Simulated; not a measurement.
# Formation energy and levels of the substitutional impurity Sr_Al in AlN (F-43m), part 2 of 2

Aim: at which Fermi levels does Sr_Al in AlN (F-43m) change its charge? The model is a cell of 54 host atoms with 1 Al taken out and 1 Sr put in.

Place-levels on r2SCAN runs: charge-transition levels and formation energies with image-charge correction and potential alignment at the atomic sites; PAW set soft_1.

So far: The starting structure; The runs of each charge state; place-levels, r2SCAN.

**3. place-levels, r2SCAN (continued)**

Levels between the charges placed, in eV above the valence top:

|  | gap (eV) | (+1/0) | (0/−1) |
| --- | --- | --- | --- |
| r2SCAN | 3.92 | 0.78 | 1.54 |

Corrections by state:

| charge | moment (μB) | image terms and alignment (eV) | band filling (eV) | ε used | over the lowest of its charge, as the program ranks them, band filling apart (eV) |
| --- | --- | --- | --- | --- | --- |
| +1 | 2.0 | 0.575 | - | 8.51 | 0.000 |
| 0 | 1.0 | 0.000 | - | - | 0.000 |
| −1 | 0.0 | -0.085 | - | 8.51 | 0.000 |
| +1 | 0.0 | 0.536 | - | 8.51 | 0.657 |

The charged structures listed were also run neutral, and place-levels reads from each pair, by the potential or the spins, how wide the charge is by which they differ; that can be the carrier of either run.

| charge | rms radius (Å) | spread where it is widest against the cell (Å) | wide from (Å) | reading |
| --- | --- | --- | --- | --- |
| +1 | 2.5 | 1.44 | 1.31 | wide |
| −1 | 2.1 | 1.22 | 1.31 | narrow |

The neutral runs of these pairs need not share the spin of the lowest neutral state, and very wide values only mean spread over the cell.

From the program's caveats on the states, each cut to its opening words:

- charge +1 (2 μB): it parts from the run at its places by a charge that spreads by about 1.4 Å along one vector (1.3 Å or more is wide), by its potential at epsilon 4.64, taken [...]
- charge +1 (2 μB): its alignment with the host at atomic sites is doubtful: the mean over the far sites moves by +0.0701 eV from their farther parts to their nearer, more than [...]
- charge +1 (2 μB), 0 (1 μB): flagged: stability check not made
- charge 0 (1 μB): its alignment with the host at atomic sites is doubtful: the mean over the far sites moves by +0.2442 eV from their farther parts to their nearer, more than [...]
- charge −1: its alignment with the host at atomic sites is doubtful: the mean over the far sites moves by +0.4173 eV from their farther parts to their nearer, more than [...]
- charge +1: it parts from the run at its places by a charge that spreads by about 1.7 Å along one vector (1.3 Å or more is wide), by its potential at epsilon 4.64, taken [...]
- charge +1: the host's ions (past the first shell or, of a walk that freed a part, those that it held) aren't shown at rest: they stand up to 0.180 Å off their sites, 2.20 [...]
- charge +1: its sublattices stand up to 0.0035 Å off the host's, which by the two runs' forces adds about +0.01 eV to its energy against the host's, and moves the band [...]

The host's formation energy from the elements is -1.603 eV per atom; it sets how far the chemical potentials can move.

Limit set by the element alone; other compounds of these elements are not counted. Chemical potentials from the elements' reference states: Al 0.00 eV, N -3.21 eV, Sr 0.00 eV. Formation energy by charge state (Al-rich; gap 3.92 eV):

| charge | at valence top (eV) | at conduction bottom (eV) | correction included (eV) |
| --- | --- | --- | --- |
| +1 | 6.05 | 9.97 | 0.58 |
| 0 | 6.83 | 6.83 | 0.00 |
| −1 | 8.37 | 4.45 | -0.08 |

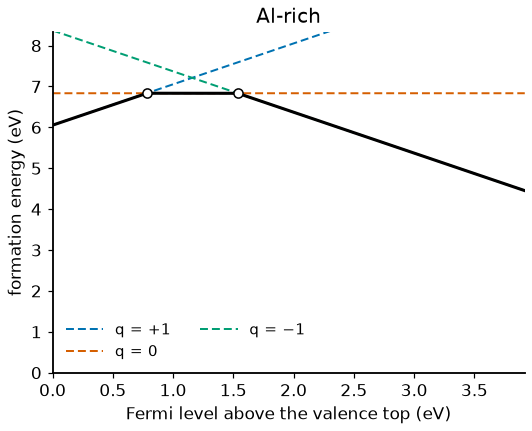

Formation energy against Fermi level; the thick line follows the lowest charge state and circles mark the transition levels.

Limit set by the element alone; other compounds of these elements are not counted. Chemical potentials from the elements' reference states: N 0.00 eV, Al -3.21 eV, Sr 0.00 eV. Formation energies (N-rich), with the Fermi level at the valence top and at the conduction bottom (gap 3.92 eV):

| charge | at valence top (eV) | at conduction bottom (eV) | correction included (eV) |
| --- | --- | --- | --- |
| +1 | 2.85 | 6.77 | 0.58 |
| 0 | 3.63 | 3.63 | 0.00 |
| −1 | 5.16 | 1.25 | -0.08 |

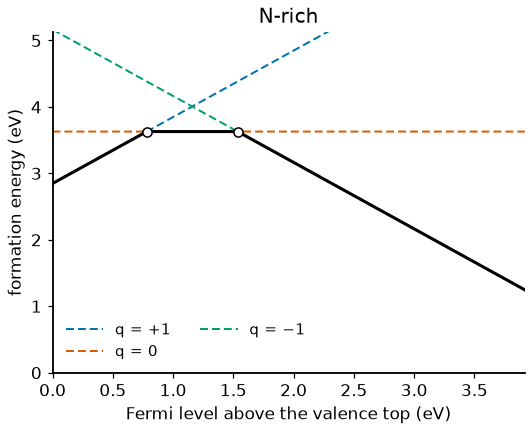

Formation energy against Fermi level; the thick line follows the lowest charge state and circles mark the transition levels.

The charge transition levels (eV, zero at the valence-band top of the host):

|  | conduction bottom | valence top |
| --- | --- | --- |
| Sr_Al | 3.92 | 0.00 |

|  | level | energy (eV) |
| --- | --- | --- |
| Sr_Al | (+1/0) | 0.78 |
| Sr_Al | (0/−1) | 1.54 |

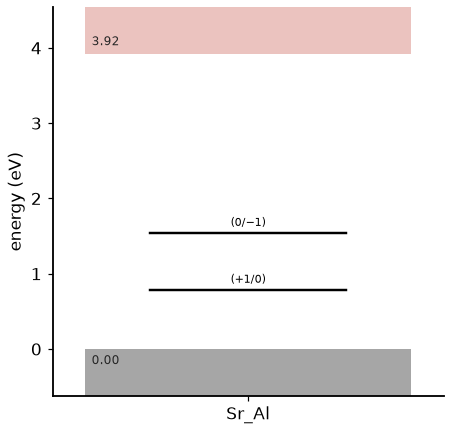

Charge transition levels. Shaded: valence and conduction bands.

**4. Summary of results**

```json
{
 "gap of the host": "3.92 eV (r2SCAN)",
 "level (plus 1/0)": "0.78 eV above the valence top",
 "level (0/minus 1)": "1.54 eV above the valence top",
 "lowest of the charges placed, just above the valence top (0.02 eV)": "+1",
 "lowest of the charges placed, just below the conduction bottom (0.02 eV)": "−1",
 "lowest formation energy at mid-gap of the charges run, Al-rich": "6.41 eV",
 "lowest formation energy at mid-gap of the charges run, N-rich": "3.21 eV"
}
```

In words: Of the charges placed (−1, 0 and +1), the lowest changes at 0.78 eV (+1/0) and 1.54 eV (0/−1) above the valence top, in a gap of 3.92 eV. Charges above +1 and below −1 were not placed, so these runs say nothing of levels that involve them. States placed: +1 at 2 μB and 0 μB; 0 at 1 μB; −1 at 0 μB. Other spin states or structures, where not listed, weren't placed. Sr is taken at its element; compounds, which aren't counted here, bound the chemical potentials and would shift these formation energies. The program doubts the alignment of potentials for at least one state, a sign that the cell is small. Limits: r2SCAN makes the gap too small and tends to spread out bound carriers; where a gas molecule sets a chemical potential or the host's formation energy, its binding is uncorrected; force components of up to 0.66 eV/Å remain in a run at the final settings.

Wall times in the study that this comes from, which may hold more runs than are used here, all on 4 threads of Arm Neoverse V2, shared host:

| run | level | formula | atoms | charge | k-mesh | cutoff | runs | wall time |
| --- | --- | --- | --- | --- | --- | --- | --- | --- |
| relaxation of atoms | r2SCAN | SrAl26N27 | 54 | -1 | 1×1×1 | 500 eV | 1 | 56 s |
| relaxation of atoms | r2SCAN, spin-polarised | SrAl26N27 | 54 | 0 | 1×1×1 | 500 eV | 1 | 2.1 min |
| relaxation of atoms | r2SCAN | SrAl26N27 | 54 | +1 | 1×1×1 | 500 eV | 1 | 1.8 min |
| relaxation of atoms | r2SCAN, spin-polarised | SrAl26N27 | 54 | +1 | 1×1×1 | 500 eV | 1 | 4.2 min |
| relaxation of atoms and bands | r2SCAN | AlN | 2 | 0 | 3×3×3 | 500 eV | 1 | 1.7 s |
| SCF, from a saved state | r2SCAN | SrAl26N27 | 54 | -1 | 2×2×2 | 500 eV | 1 | 38 s |
| SCF, from a saved state | r2SCAN, spin-polarised | SrAl26N27 | 54 | 0 | 2×2×2 | 500 eV | 3 | 1.8 to 2 min each |
| SCF and fields at the nuclei, from a saved state | r2SCAN, spin-polarised | SrAl26N27 | 54 | 0 | 2×2×2 | 500 eV | 1 | 1.8 min |
| SCF, from a saved state | r2SCAN | SrAl26N27 | 54 | +1 | 2×2×2 | 500 eV | 1 | 47 s |
| SCF and fields at the nuclei, from a saved state | r2SCAN, spin-polarised | SrAl26N27 | 54 | +1 | 2×2×2 | 500 eV | 1 | 100 s |
| SCF and bands | r2SCAN | AlN | 2 | 0 | 6×6×6 | 500 eV | 1 | 1.3 s |
| place-levels (post-processing) | r2SCAN | SrAl26N27 | 54 | 0 | – | – | 1 | 0.35 s |

Each time is that of one step. Some steps read the files of earlier runs, which need not all be listed here.

[Logs are printed without paths, hosts, clocks, repeated set-up lines and the standing remarks that a program may print on its own settings, such as how far it seeks lower states.]

[Hosts, paths, dates, database ids (printed as entryN), source tags and the programs' standing remarks are cut or masked in the printed files.]

[Where a table of states has a column of steps, it counts the stored structures, which are thinned; the runs took as many ionic steps or more.]

[A defect's name tells the site on which it was built; relaxed atoms can leave that site.]

[For some hosts the program warned that the k-mesh of the response run may be too coarse for force constants and the static dielectric constant; such warnings are not shown here.]
